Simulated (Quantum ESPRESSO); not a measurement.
# The O K edge of IrO₂

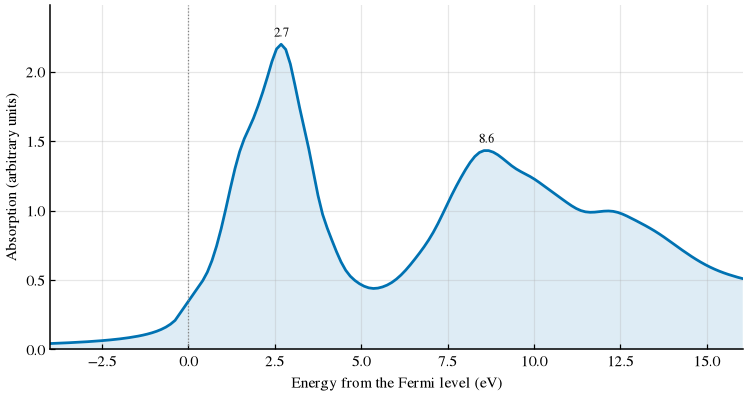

IrO₂ (space group P4₂/mnm, No. 136); a = 4.505 Å and c = 3.159 Å. The nearest neighbours of the O atom in question are three Ir at 1.96 to 2.00 Å. The O K edge was computed with LDA in Quantum ESPRESSO's XSpectra, from dipole transitions into the empty bands. One of the 12 atoms of the repeated cell carries a core hole, and the excited electron sits in the lowest empty state. The lines are broadened by a Lorentzian of 0.4 eV half width that widens to 1.75 eV at 25 eV.

The curve peaks 2.7 eV above the Fermi level, with another at 8.6 eV (65 % of its height). Only 5.5 Å part a hole from its images, so a larger cell could change the shape somewhat. At the upper end the intensity may be too low, as the partial waves used there are incomplete.

Measured cost of the runs behind these results (LDA, IrO2, cutoff 50 Ry), all on 4 MPI ranks of Intel Xeon 6975P-C (Granite Rapids), shared host:

| program | run | atoms | k-mesh | core hole | wall time |
| --- | --- | --- | --- | --- | --- |
| Quantum ESPRESSO's pw.x | SCF | 6 | 6×6×8 | – | 18 s |
| Quantum ESPRESSO's pw.x | SCF | 12 | 6×6×6 | XCH | 65 s |
| Quantum ESPRESSO's xspectra.x | absorption spectrum | 12 | 7×7×7 | XCH | 3.6 min |

Each time is that of one step. Some steps read the files of earlier runs, which need not all be listed here.

[This study's Quantum ESPRESSO runs used version 7.5.]
